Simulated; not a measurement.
**SiC: density, localisation and related maps**

Input

```
crystal:
  lattice:
    - [0.0, 2.164410537, 2.164410537]
    - [2.164410537, 0.0, 2.164410537]
    - [2.164410537, 2.164410537, 0.0]
  atoms:
    - { symbol: Si, position: [0.0, 0.009484323, 0.0] }
    - { symbol: C, position: [0.75, 0.7278230612, 0.75] }
basis:
  ecutwfc: 520.0
kpoints:
  mp_grid: { grid: [12, 12, 12] }
hamiltonian:
  xc: lda
  pseudopotentials: { kind: paw, paw: { folder: soft_1 } }
scf:
  occupations: { method: gaussian, width: 0.05 }
output:
  forces: true
  stress: true
  eigenvalues: true
  write_density: true
  write_potential: true
  elf: true
  volumetric_format: npy
```

Run with:

```sh
dft run input.yaml --threads 1 --pin off --max-ram 2048MiB --backend cpu --events-out ev --progress --plain --runs-dir out
```

Below, planes, directions and counts refer to the conventional cell (a = 5.30 Å, b = 3.06 Å, c = 3.06 Å, α = 90.00°, β = 125.26°, γ = 90.00°).

Space group Cm; not relaxed (largest force 2.0 eV/Å); PAW files of the earlier set (soft_1).

Method: DFT LDA, scalar-relativistic, plane waves, PAW.

Core electrons are frozen (PAW), and the valence fields are smoothed inside the atomic spheres.

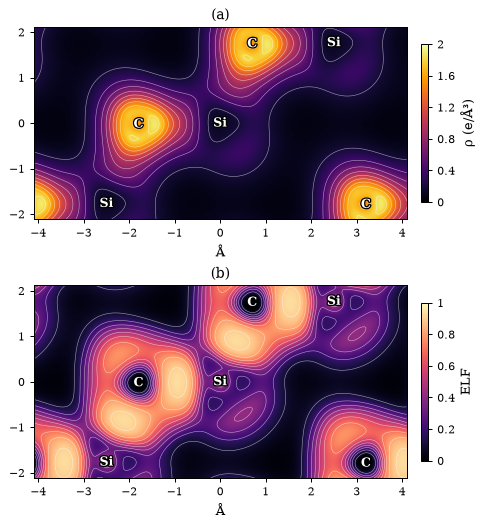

Figure 1. (a) valence electron density; (b) electron localisation function on the (111) plane of the conventional cell.

Interpret the plot.

- The section cuts through Si and C sites.
- Si–C (1.80 Å): the density is about 1 e/Å³ at the midpoint; the ELF peaks at about 0.95 between the atoms (a shared electron pair).
- Si–C (1.88 Å): ρ at the midpoint is about 0.89 e/Å³; the ELF peaks at about 0.95 between the atoms (a shared electron pair).
- Between the atoms the lowest density in this plane is 0.06 e/Å³.

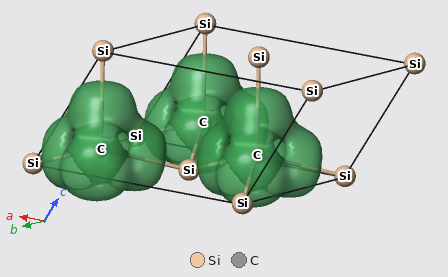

Figure 2. Isosurface of the electron localisation function at 0.7 (green), seen at an oblique angle. Only the valence region is drawn (cores and ρ < 0.01 e/Å³ removed). Sticks mark near contacts.

Where are the electrons localised?

The surface consists of two regions on C in which the atom's valence shell and bonds are merged, counted in one cell of 4 atoms. Any copies at cell faces, edges or corners count once.

Does the calculation make it a metal, or give it a gap?

It is gapped, with a Kohn–Sham gap of 0.84 eV on the k-point mesh (the band edges may lie off the mesh, which would make the gap smaller).

Time and hardware: the LDA single point behind this (2 atoms in its input) took 8.1 s on one thread of Intel Xeon 6975P-C (Granite Rapids), with a peak memory of 0.44 GiB. The host was shared, so the time is rough. The program was a development build.
